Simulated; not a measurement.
# Single-point calculation, with input and output: SiO2

SiO2 (I-42d, 6 atoms in the cell), computed with DFT PBEsol, scalar-relativistic, plane waves, PAW, no spin polarisation.

The structure derives from a Materials Project entry. Figures and captions count atoms from 1; the log counts them from 0 in places.

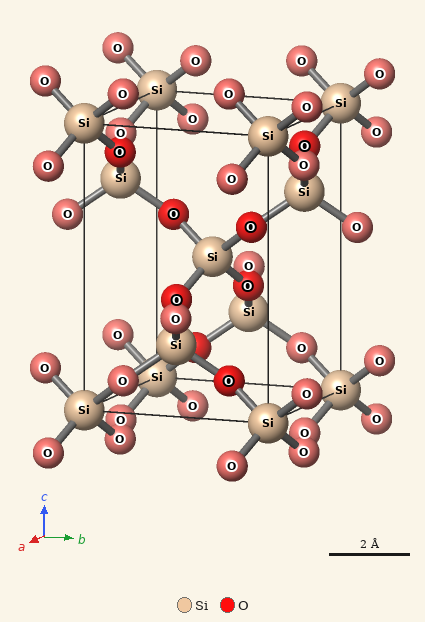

*The input geometry (ball-and-stick view of the cell 2 times as large as that of the calculation, set on its symmetry axes, seen slightly off an axis; neighbours outside the cell are drawn fainter). An atom can appear more than once, as a periodic image.*

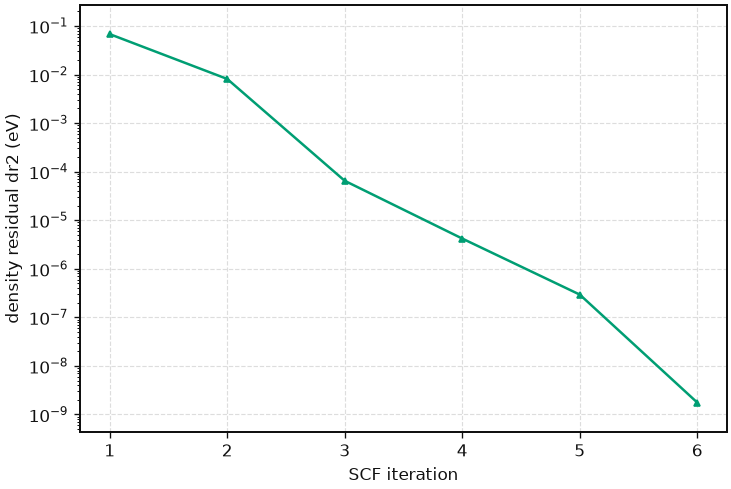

*Convergence of the self-consistent field: density residual dr2 against the SCF iteration.*

The residual falls at every step.

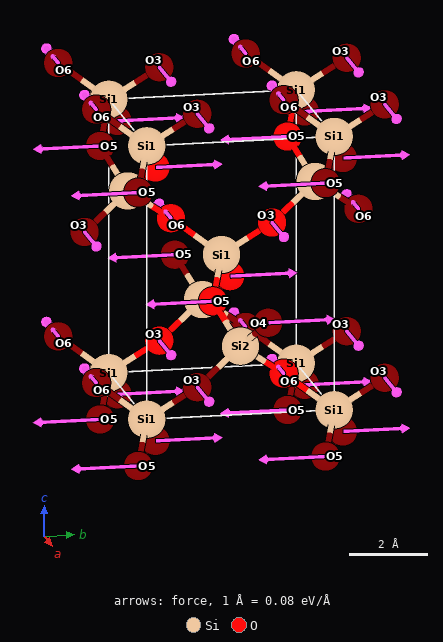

*Forces on the atoms as pink arrows (ball-and-stick view of the cell 2 times as large as that of the calculation, set on its symmetry axes, seen slightly off an axis; neighbours outside the cell are drawn fainter; atoms are numbered from 1 in the order of the input).*

The largest act on all 4 O atoms (0.15 eV/Å). The geometry is not a stationary point of this energy.

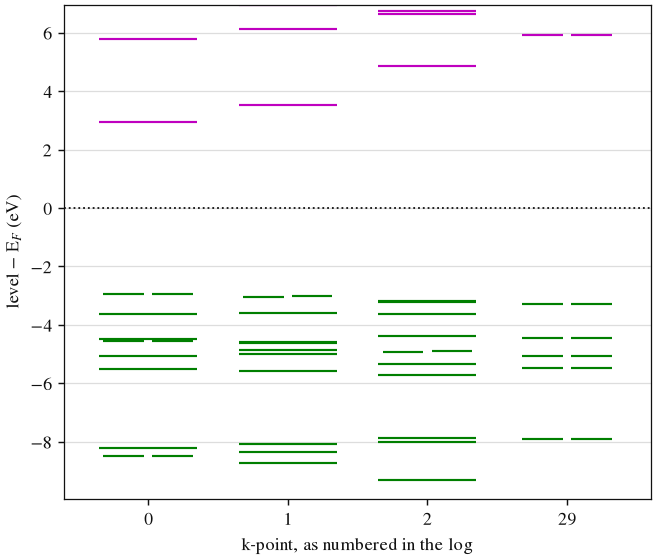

*Kohn–Sham levels near the Fermi level (dotted) at the few k-points that the log prints; levels within 0.02 eV of each other stand side by side.*

Among these points the highest filled and lowest empty levels are 5.89 eV apart, which is the gap on the mesh.

The input and output of the run follow.

Input file:
```yaml
crystal:
  lattice:
    - [-2.4772904627, 2.4772904627, 3.6556712422]
    - [2.4772904627, -2.4772904627, 3.6556712422]
    - [2.4772904627, 2.4772904627, -3.6556712422]
  atoms:
    - { symbol: Si, position: [0.0, 0.0, 0.0] }
    - { symbol: Si, position: [0.75, 0.25, 0.5] }
    - { symbol: O, position: [0.375, 0.22178613, 0.34678613] }
    - { symbol: O, position: [0.97178613, 0.625, 0.84678613] }
    - { symbol: O, position: [0.77821387, 0.125, 0.15321387] }
    - { symbol: O, position: [0.875, 0.02821387, 0.65321387] }
basis:
  ecutwfc: 420
kpoints:
  mp_grid: { grid: [6, 6, 6] }
hamiltonian:
  xc: pbesol
scf:
  occupations: { method: gaussian, width: 0.1 }
output:
  forces: true
  stress: true
  eigenvalues: true
```

Launch command:
```bash
dft run input.yaml --threads 8 --pin off --max-ram 16384MiB --backend cpu --events-out ev --progress --plain --runs-dir out
```

Log:
```
Engine: dft, aarch64-unknown-linux-gnu
Pseudopotentials: kind: paw
Pseudopotential: Si, paw, valence charge 4, recommended cutoff 420 eV (normal), Si.paw
Pseudopotential: O, paw, valence charge 6, recommended cutoff 420 eV (normal), O.paw
Functional definition: PBEsol
  exchange = pbesol_x
  correlation = pbesol_c
Crystal: 6 atoms, lattice volume = 89.739 Å³
Basis set: ecut = 420 eV, 1769 PW (Γ), exchange–correlation on 72×72×72 points (8 copies of the dense FFT grid, shifted against one another)
Bands: 22, of which v1, the nominal top of the filled ones, is band 16 counted from 1 (15 counted from 0)
Symmetry: 8 space group operations
Space group: I-42d (ITA 122), of the structure as read, at distance tolerance 4.5e-5 Å
k-points: 30 of 216 (time reversal used)
Non-local potential: Si, projectors of the file, l = 0: 2, l = 1: 2, l = 2: 2
Non-local potential: O, projectors of the file, l = 0: 2, l = 1: 2, l = 2: 1
PAW form: soft (Blöchl's): semilocal exchange-correlation on the pseudo side does not see the compensation charge
PAW frozen core: Si, regenerated for the run's functional, and the local potential with it (the file was generated under x = pbe(κ = 0.804, μ = 0.2195149727645171), c = pbe(β = 0.06672455060314922))
PAW frozen core: O, regenerated for the run's functional, and the local potential with it (the file was generated under x = pbe(κ = 0.804, μ = 0.2195149727645171), c = pbe(β = 0.06672455060314922))
PAW one-centre angular grid: Si, 110 points (default); XC on 64 Gauss nodes
PAW one-centre angular grid: O, 110 points (default); XC on 64 Gauss nodes
Initial density: superposition of atomic densities (neutral atoms: chi_scale 0, normalization atom), corrected by the library's trained network
Initial wavefunctions: pseudopotential atomic-orbital guess
Functional: x = pbesol(κ = 0.804, μ = 0.12345679012345678), c = pbesol(β = 0.046)
SCF iter   1: F=—  HF=-3493.256117 eV  |F-HF|=—  |Δ(HF+E_count)|=         —  Δρ=1.01e-2  dr2=6.80e-2  ethr=1.77e-3  ⟨swp⟩=6.4  Hψ=3931  notcnv=0
preconditioner: auto → none  [insulator: Δε(μ)=5.774 eV  Ē_g=16.520 eV  σ=0.100 eV  W_gap=1.00  n_scr=14 (ndim 8)  ℏωp=22.2 eV  f_vac=0.253  D(μ)=0.00/eV (n_scr^D=0)  ε∞_Penn≈2.8]
SCF iter   2: F=—  HF=-3493.240875 eV  |F-HF|=—  |Δ(HF+E_count)|=   1.52e-2  Δρ=3.80e-3  dr2=8.11e-3  ethr=2.13e-4  ⟨swp⟩=2.0  Hψ=1408  notcnv=0  defer=49
SCF iter   3: F=—  HF=-3493.238463 eV  |F-HF|=—  |Δ(HF+E_count)|=   2.41e-3  Δρ=4.87e-4  dr2=6.48e-5  ethr=2.53e-5  ⟨swp⟩=2.0  Hψ=971  notcnv=0  defer=19
automatic band count: iteration 3 solves 21 bands in place of 22: the levels show a gap, and the empty bands left out lie too high to hold charge; the band table lists the bands solved (type scf.n_extra_bands for more)
SCF iter   4: F=—  HF=-3493.238776 eV  |F-HF|=—  |Δ(HF+E_count)|=   3.12e-4  Δρ=8.48e-5  dr2=4.19e-6  ethr=2.03e-7  ⟨swp⟩=2.0  Hψ=1091  notcnv=0  defer=19
SCF iter   5: F=—  HF=-3493.238776 eV  |F-HF|=—  |Δ(HF+E_count)|=   2.78e-7  Δρ=2.55e-5  dr2=2.94e-7  ethr=1.31e-8  ⟨swp⟩=2.2  Hψ=1093  notcnv=0  defer=19
SCF iter   6: F=-3493.238776 eV  HF=-3493.238776 eV  |F-HF|=4.65e-10  |Δ(HF+E_count)|=   9.23e-9  Δρ=1.73e-6  dr2=1.76e-9  ethr=3.13e-10  ⟨swp⟩=8.5  Hψ=3040  notcnv=0
SCF 1 converged in 6 iterations: F = -3493.238776 eV  dr2 = 1.76e-9
  greatest PAW one-centre occupation: 0.861 electrons in one spin orbital (limit 2), on the O atom at site 5 (counted from 0), in its partial waves of l = 0
SCF converged after 6 iterations
Free energy (F): -3493.238776 eV
Harris-Foulkes:  -3493.238776 eV  (|F-HF|=4.65e-10)
Internal energy: -3493.238776 eV  (E = F + TS)
E sigma→0 (E₀):  -3493.238776 eV
Fermi energy:    3.658246 eV
--- Per-component energies (eV) ---
  E_band       = -191.027001
  E_kinetic    = 803.308887
  E_local      = -2343.102208  (includes V_loc(G=0)·N_el)
  E_nonlocal   = 242.542930
  E_hartree    = 865.258648
  E_xc         = -403.298870
  E_vxc        = -470.863474  (∫ρ·V_xc dr)
  E_paw        = -1612.155811  (= ΣΔE_a)
  E_vpaw       = -153.440737  (= ΣTr[D̂ρ^β])
  E_aug_tail   = 0.010461  (compensation charges beyond the density's cutoff)
  E_ewald      = -1046.007085
  E_core_change = 0.204273  (= ΣΔE_core)
  E_smearing   = -0.000000  (= −TS)
  E_closure    = 0.000000  (closes the sum)
  Σ components = -3493.238776   (vs F -3493.238776, Δ=0.00e0)
--- Forces (eV/Å), atoms counted from 1 ---
  atom   1  Si     0.00000000    -0.00000000    -0.00000000
  atom   2  Si     0.00000000     0.00000000    -0.00000000
  atom   3  O      0.14615842     0.00000000     0.00000000
  atom   4  O     -0.00000000     0.14615842     0.00000000
  atom   5  O     -0.00000000    -0.14615842     0.00000000
  atom   6  O     -0.14615842    -0.00000000     0.00000000
  max |Σ_I F_I| component: 2.78e-17 eV/Å
--- Stress (GPa, compression-positive) ---
        2.255231       0.000000      -0.000000
       -0.000000       2.255231       0.000000
        0.000000       0.000000       2.129924
  P = ⅓ Tr σ = 2.2135 GPa (22.135 kbar)
--- Band table (eV; the first three rows and the last of 30) ---
  k-point 0: bands = ["-18.4338", "-16.3199", "-16.3199", "-16.2595", "-8.5347", "-4.8275", "-4.8275", "-4.5579", "-1.8507", "-1.4176", "-0.8973", "-0.8973", "-0.8416", "0.0169", "0.7112", "0.7112", "6.6041", "9.4386", "11.2449", "11.2449", "11.4176"]
  k-point 1: bands = ["-18.3200", "-16.5059", "-16.3268", "-16.2738", "-8.2482", "-5.0619", "-4.6890", "-4.4201", "-1.9253", "-1.3239", "-1.2089", "-0.9486", "-0.9118", "0.0575", "0.6285", "0.6323", "7.1788", "9.7763", "10.5971", "11.0480", "12.1133"]
  k-point 2: bands = ["-17.9953", "-16.9651", "-16.3372", "-16.3064", "-7.5036", "-5.6614", "-4.3664", "-4.2014", "-2.0693", "-1.6897", "-1.2658", "-1.2475", "-0.7372", "0.0308", "0.4417", "0.4736", "8.5219", "10.2813", "10.4099", "10.9271", "12.0966"]
  k-point 29: bands = ["-17.5020", "-17.5020", "-16.3548", "-16.3548", "-6.3668", "-6.3668", "-4.2339", "-4.2339", "-1.8069", "-1.8069", "-1.4010", "-1.4010", "-0.7761", "-0.7761", "0.3882", "0.3882", "9.5950", "9.5950", "10.9079", "10.9079", "12.3866"]
```

Summary:

- outcome: converged
- space group (tolerance 0.01 Å): I-42d (122)
- electrons treated: 32
- free energy: −3493.2388 eV
- Fermi energy: 3.658 eV
- gap on the k-point mesh: 5.89 eV
- pressure: 2.21 GPa
- largest force (length of the vector): 0.146 eV/Å
- hardware: 8 threads of Arm Neoverse V1, 24 GiB of memory available, shared host
- wall time: 0.91 s (CPU time 5.9 s)
- peak memory: 0.39 GiB
